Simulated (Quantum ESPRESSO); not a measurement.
Run report: CuTe, band-structure run (part 1 of 2)

- system: CuTe (4 atoms in the cell)
- method: Kohn-Sham DFT of a periodic cell, r2SCAN, SG15 PBE 1.2, no spin polarisation (Quantum ESPRESSO 7.5)

The structure derives from an entry of the Crystallography Open Database.

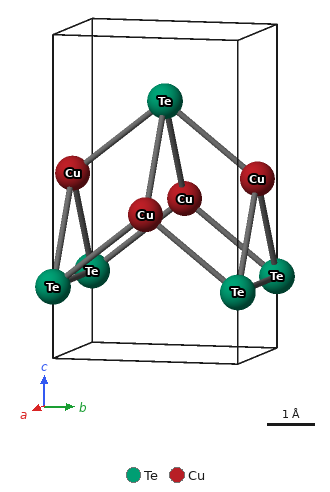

Figure 1. The input geometry (ball-and-stick view of the cell of the calculation, seen slightly off an axis). An atom can appear more than once, as a periodic image.

The input
```
&CONTROL
  calculation = 'scf'
  prefix = 'pwscf'
  outdir = './tmp'
  pseudo_dir = './pseudo'
  tprnfor = .true.
  tstress = .true.
  disk_io = 'low'
/
&SYSTEM
  ibrav = 0
  celldm(1) = 8
  nat = 4
  ntyp = 2
  ecutwfc = 88
  nbnd = 46
  input_dft = 'r2scan'
  occupations = 'smearing'
  smearing = 'fd'
  degauss = 0.00367493
  nosym = .true.
/
&ELECTRONS
  conv_thr = 1d-08
  electron_maxstep = 120
  mixing_beta = 0.5
/
ATOMIC_SPECIES
Te   127.6000 Te_ONCV_PBE-1.2.upf
Cu    63.5460 Cu_ONCV_PBE-1.2.upf
CELL_PARAMETERS alat
  0.7452607403993   0.0000000000000   0.0000000000000
  0.0000000000000   0.9665949127461   0.0000000000000
  0.0000000000000   0.0000000000000   1.6431168653621
ATOMIC_POSITIONS crystal
Te     0.5000000000    0.5000000000    0.7787000000
Te     0.0000000000    0.0000000000    0.2213000000
Cu     0.5000000000    0.0000000000    0.5473000000
Cu     0.0000000000    0.5000000000    0.4527000000
K_POINTS automatic
4 4 2 0 0 0
```

File bands.in
```
&CONTROL
  calculation = 'bands'
  prefix = 'pwscf'
  outdir = './tmp'
  pseudo_dir = './pseudo'
  disk_io = 'low'
  verbosity = 'high'
/
&SYSTEM
  ibrav = 0
  celldm(1) = 8
  nat = 4
  ntyp = 2
  ecutwfc = 88
  nbnd = 46
  input_dft = 'r2scan'
  occupations = 'smearing'
  smearing = 'fd'
  degauss = 0.00367493
  nosym = .true.
/
&ELECTRONS
  conv_thr = 1d-08
  electron_maxstep = 120
  mixing_beta = 0.5
  diago_full_acc = .true.
  startingwfc = 'random'
/
ATOMIC_SPECIES
Te   127.6000 Te_ONCV_PBE-1.2.upf
Cu    63.5460 Cu_ONCV_PBE-1.2.upf
CELL_PARAMETERS alat
  0.7452607403993   0.0000000000000   0.0000000000000
  0.0000000000000   0.9665949127461   0.0000000000000
  0.0000000000000   0.0000000000000   1.6431168653621
ATOMIC_POSITIONS crystal
Te     0.5000000000    0.5000000000    0.7787000000
Te     0.0000000000    0.0000000000    0.2213000000
Cu     0.5000000000    0.0000000000    0.5473000000
Cu     0.0000000000    0.5000000000    0.4527000000
K_POINTS crystal
60
 0.0000000000  0.0000000000  0.0000000000 1
 0.0833333333  0.0000000000  0.0000000000 1
 0.1666666667  0.0000000000  0.0000000000 1
 0.2500000000  0.0000000000  0.0000000000 1
 0.3333333333  0.0000000000  0.0000000000 1
 0.4166666667  0.0000000000  0.0000000000 1
 0.5000000000  0.0000000000  0.0000000000 1
 0.5000000000  0.1250000000  0.0000000000 1
 0.5000000000  0.2500000000  0.0000000000 1
 0.5000000000  0.3750000000  0.0000000000 1
 0.5000000000  0.5000000000  0.0000000000 1
 0.4166666667  0.5000000000  0.0000000000 1
 0.3333333333  0.5000000000  0.0000000000 1
 0.2500000000  0.5000000000  0.0000000000 1
 0.1666666667  0.5000000000  0.0000000000 1
 0.0833333333  0.5000000000  0.0000000000 1
 0.0000000000  0.5000000000  0.0000000000 1
 0.0000000000  0.4000000000  0.0000000000 1
 0.0000000000  0.3000000000  0.0000000000 1
 0.0000000000  0.2000000000  0.0000000000 1
 0.0000000000  0.1000000000  0.0000000000 1
 0.0000000000  0.0000000000  0.0000000000 1
 0.0000000000  0.0000000000  0.2500000000 1
 0.0000000000  0.0000000000  0.5000000000 1
 0.0714285714  0.0000000000  0.5000000000 1
 0.1428571429  0.0000000000  0.5000000000 1
 0.2142857143  0.0000000000  0.5000000000 1
 0.2857142857  0.0000000000  0.5000000000 1
 0.3571428571  0.0000000000  0.5000000000 1
 0.4285714286  0.0000000000  0.5000000000 1
 0.5000000000  0.0000000000  0.5000000000 1
 0.5000000000  0.1000000000  0.5000000000 1
 0.5000000000  0.2000000000  0.5000000000 1
 0.5000000000  0.3000000000  0.5000000000 1
 0.5000000000  0.4000000000  0.5000000000 1
 0.5000000000  0.5000000000  0.5000000000 1
 0.4285714286  0.5000000000  0.5000000000 1
 0.3571428571  0.5000000000  0.5000000000 1
 0.2857142857  0.5000000000  0.5000000000 1
 0.2142857143  0.5000000000  0.5000000000 1
 0.1428571429  0.5000000000  0.5000000000 1
 0.0714285714  0.5000000000  0.5000000000 1
 0.0000000000  0.5000000000  0.5000000000 1
 0.0000000000  0.4166666667  0.5000000000 1
 0.0000000000  0.3333333333  0.5000000000 1
 0.0000000000  0.2500000000  0.5000000000 1
 0.0000000000  0.1666666667  0.5000000000 1
 0.0000000000  0.0833333333  0.5000000000 1
 0.0000000000  0.0000000000  0.5000000000 1
 0.0000000000  0.5000000000  0.0000000000 1
 0.0000000000  0.5000000000  0.1666666667 1
 0.0000000000  0.5000000000  0.3333333333 1
 0.0000000000  0.5000000000  0.5000000000 1
 0.5000000000  0.0000000000  0.5000000000 1
 0.5000000000  0.0000000000  0.3333333333 1
 0.5000000000  0.0000000000  0.1666666667 1
 0.5000000000  0.0000000000  0.0000000000 1
 0.5000000000  0.5000000000  0.0000000000 1
 0.5000000000  0.5000000000  0.2500000000 1
 0.5000000000  0.5000000000  0.5000000000 1
```

Launched with:
```bash
OMP_NUM_THREADS=1 mpirun -n 2 pw.x -nk 2 -in pw.in > pw.out
OMP_NUM_THREADS=1 mpirun -n 2 pw.x -nk 2 -in bands.in > bands.out
```

The program's output
```
This program is part of the open-source Quantum ESPRESSO suite
     for quantum simulation of materials; please cite
         "P. Giannozzi et al., J. Phys.:Condens. Matter 21 395502 (2009);
         "P. Giannozzi et al., J. Phys.:Condens. Matter 29 465901 (2017);
         "P. Giannozzi et al., J. Chem. Phys. 152 154105 (2020);
          URL
     in publications or presentations arising from this work. More details at

     IMPORTANT: XC functional enforced from input :
     Exchange-correlation= R2SCAN
                           (   0   0   0   0   0 497 498)
     Any further DFT definition will be discarded
     Please, verify this is what you really want

     K-points division:     npool     =       2
     Subspace diagonalization in iterative solution of the eigenvalue problem:
     a serial algorithm will be used

     G-vector sticks info
     --------------------
     sticks:   dense  smooth     PW     G-vecs:    dense   smooth      PW
     Sum        1293    1293    375                67607    67607   10513

     Using Slab Decomposition

     bravais-lattice index     =            0
     lattice parameter (alat)  =       8.0000  a.u.
     unit-cell volume          =     606.0259 (a.u.)^3
     number of atoms/cell      =            4
     number of atomic types    =            2
     number of electrons       =        70.00
     number of Kohn-Sham states=           46
     kinetic-energy cutoff     =      88.0000  Ry
     charge density cutoff     =     352.0000  Ry
     scf convergence threshold =      1.0E-08
     mixing beta               =       0.5000
     number of iterations used =            8  plain     mixing
     Exchange-correlation= R2SCAN
                           (   0   0   0   0   0 497 498)

     celldm(1)=   8.000000  celldm(2)=   0.000000  celldm(3)=   0.000000
     celldm(4)=   0.000000  celldm(5)=   0.000000  celldm(6)=   0.000000

     crystal axes: (cart. coord. in units of alat)
               a(1) = (   0.745261   0.000000   0.000000 )
               a(2) = (   0.000000   0.966595   0.000000 )
               a(3) = (   0.000000   0.000000   1.643117 )

     reciprocal axes: (cart. coord. in units 2 pi/alat)
               b(1) = (  1.341812  0.000000  0.000000 )
               b(2) = (  0.000000  1.034560  0.000000 )
               b(3) = (  0.000000  0.000000  0.608599 )

     PseudoPot. # 1 for Te read from file:
     Te_ONCV_PBE-1.2.upf
     Pseudo is Norm-conserving, Zval = 16.0
     Generated using ONCVPSP code by D. R. Hamann
     Using radial grid of  602 points,  6 beta functions with:
                l(1) =   0
                l(2) =   0
                l(3) =   1
                l(4) =   1
                l(5) =   2
                l(6) =   2

     PseudoPot. # 2 for Cu read from file:
     Cu_ONCV_PBE-1.2.upf
     Pseudo is Norm-conserving, Zval = 19.0
     Generated using ONCVPSP code by D. R. Hamann
     Using radial grid of  602 points,  6 beta functions with:
                l(1) =   0
                l(2) =   0
                l(3) =   1
                l(4) =   1
                l(5) =   2
                l(6) =   2

     atomic species   valence    mass     pseudopotential
     Te               16.00   127.60000     Te( 1.00)
     Cu               19.00    63.54600     Cu( 1.00)

     No symmetry found

   Cartesian axes

     site n.     atom                  positions (alat units)
         1        Te     tau(   1) = (   0.3726304   0.4832975   1.2794951  )
         2        Te     tau(   2) = (   0.0000000   0.0000000   0.3636218  )
         3        Cu     tau(   3) = (   0.3726304   0.0000000   0.8992779  )
         4        Cu     tau(   4) = (   0.0000000   0.4832975   0.7438390  )

     number of k points=    20  Fermi-Dirac smearing, width (Ry)=  0.0037
                       cart. coord. in units 2pi/alat
        k(    1) = (   0.0000000   0.0000000   0.0000000), wk =   0.0625000
        k(    2) = (   0.0000000   0.0000000  -0.3042997), wk =   0.0625000
        k(    3) = (   0.0000000   0.2586399   0.0000000), wk =   0.1250000
        k(    4) = (   0.0000000   0.2586399  -0.3042997), wk =   0.1250000
        k(    5) = (   0.0000000  -0.5172798   0.0000000), wk =   0.0625000
        k(    6) = (   0.0000000  -0.5172798  -0.3042997), wk =   0.0625000
        k(    7) = (   0.3354531   0.0000000   0.0000000), wk =   0.1250000
        k(    8) = (   0.3354531   0.0000000  -0.3042997), wk =   0.1250000
        k(    9) = (   0.3354531   0.2586399   0.0000000), wk =   0.1250000
        k(   10) = (   0.3354531   0.2586399  -0.3042997), wk =   0.1250000
        k(   11) = (   0.3354531  -0.5172798   0.0000000), wk =   0.1250000
        k(   12) = (   0.3354531  -0.5172798  -0.3042997), wk =   0.1250000
        k(   13) = (   0.3354531  -0.2586399   0.0000000), wk =   0.1250000
        k(   14) = (   0.3354531  -0.2586399  -0.3042997), wk =   0.1250000
        k(   15) = (  -0.6709061   0.0000000   0.0000000), wk =   0.0625000
        k(   16) = (  -0.6709061   0.0000000  -0.3042997), wk =   0.0625000
        k(   17) = (  -0.6709061   0.2586399   0.0000000), wk =   0.1250000
        k(   18) = (  -0.6709061   0.2586399  -0.3042997), wk =   0.1250000
        k(   19) = (  -0.6709061  -0.5172798   0.0000000), wk =   0.0625000
        k(   20) = (  -0.6709061  -0.5172798  -0.3042997), wk =   0.0625000

     Dense  grid:    67607 G-vectors     FFT dimensions: (  36,  48,  80)

     WARNING: libxc functional with ID  497 depends
      on external parameters: check the user_guide of
      QE if you need to modify them or to check their
      default values.

     WARNING: libxc functional with ID  498 depends
      on external parameters: check the user_guide of
      QE if you need to modify them or to check their
      default values.

     Initial potential from superposition of free atoms

     starting charge      69.8691, renormalised to      70.0000
     Starting wfcs are random

     Self-consistent Calculation

     iteration #  1     ecut=    88.00 Ry     beta= 0.50
     Davidson diagonalization with overlap
     ethr =  1.00E-02,  avg # of iterations = 11.8

     total energy              =   -1077.96813308 Ry
     estimated scf accuracy    <     481.80226353 Ry

     iteration #  2     ecut=    88.00 Ry     beta= 0.50
     Davidson diagonalization with overlap
     ethr =  1.00E-02,  avg # of iterations =  1.0

     total energy              =   -1077.29029948 Ry
     estimated scf accuracy    <     155.28316020 Ry

     iteration #  3     ecut=    88.00 Ry     beta= 0.50
     Davidson diagonalization with overlap
     ethr =  1.00E-02,  avg # of iterations =  2.3

     total energy              =   -1076.22724481 Ry
     estimated scf accuracy    <     108.51556008 Ry

     iteration #  4     ecut=    88.00 Ry     beta= 0.50
     Davidson diagonalization with overlap
     ethr =  1.00E-02,  avg # of iterations =  2.0

     total energy              =   -1078.44744312 Ry
     estimated scf accuracy    <      11.26774406 Ry

     iteration #  5     ecut=    88.00 Ry     beta= 0.50
     Davidson diagonalization with overlap
     ethr =  1.00E-02,  avg # of iterations =  1.0

     total energy              =   -1078.34971839 Ry
     estimated scf accuracy    <       6.42491207 Ry

     iteration #  6     ecut=    88.00 Ry     beta= 0.50
     Davidson diagonalization with overlap
     ethr =  9.18E-03,  avg # of iterations =  1.0

     total energy              =   -1078.38868678 Ry
     estimated scf accuracy    <       0.26024432 Ry

     iteration #  7     ecut=    88.00 Ry     beta= 0.50
     Davidson diagonalization with overlap
     ethr =  3.72E-04,  avg # of iterations =  1.8

     total energy              =   -1078.39286915 Ry
     estimated scf accuracy    <       0.01435316 Ry

     iteration #  8     ecut=    88.00 Ry     beta= 0.50
     Davidson diagonalization with overlap
     ethr =  2.05E-05,  avg # of iterations =  4.0

     total energy              =   -1078.39296978 Ry
     estimated scf accuracy    <       0.05703502 Ry

     iteration #  9     ecut=    88.00 Ry     beta= 0.50
     Davidson diagonalization with overlap
     ethr =  2.05E-05,  avg # of iterations =  1.0

     total energy              =   -1078.39207114 Ry
     estimated scf accuracy    <       0.04499669 Ry

     iteration # 10     ecut=    88.00 Ry     beta= 0.50
     Davidson diagonalization with overlap
     ethr =  2.05E-05,  avg # of iterations =  1.0

     total energy              =   -1078.39249201 Ry
     estimated scf accuracy    <       0.00016738 Ry

     iteration # 11     ecut=    88.00 Ry     beta= 0.50
     Davidson diagonalization with overlap
     ethr =  2.39E-07,  avg # of iterations =  3.0

     total energy              =   -1078.39251014 Ry
     estimated scf accuracy    <       0.00006485 Ry

     iteration # 12     ecut=    88.00 Ry     beta= 0.50
     Davidson diagonalization with overlap
     ethr =  9.26E-08,  avg # of iterations =  1.0

     total energy              =   -1078.39251059 Ry
     estimated scf accuracy    <       0.00003989 Ry

     iteration # 13     ecut=    88.00 Ry     beta= 0.50
     Davidson diagonalization with overlap
     ethr =  5.70E-08,  avg # of iterations =  1.0

     total energy              =   -1078.39251123 Ry
     estimated scf accuracy    <       0.00005075 Ry

     iteration # 14     ecut=    88.00 Ry     beta= 0.50
     Davidson diagonalization with overlap
     ethr =  5.70E-08,  avg # of iterations =  1.0

     total energy              =   -1078.39251134 Ry
     estimated scf accuracy    <       0.00000844 Ry

     iteration # 15     ecut=    88.00 Ry     beta= 0.50
     Davidson diagonalization with overlap
     ethr =  1.21E-08,  avg # of iterations =  1.0

     total energy              =   -1078.39251135 Ry
     estimated scf accuracy    <       0.00000064 Ry

     iteration # 16     ecut=    88.00 Ry     beta= 0.50
     Davidson diagonalization with overlap
     ethr =  9.17E-10,  avg # of iterations =  1.0

     End of self-consistent calculation

          k = 0.0000 0.0000 0.0000 (  8477 PWs)   bands (ev):
```

The r2SCAN band structure behind this (4 atoms in its input) took 12 min on 2 MPI ranks of Intel Xeon at 2.7 GHz. The host was shared with other jobs.
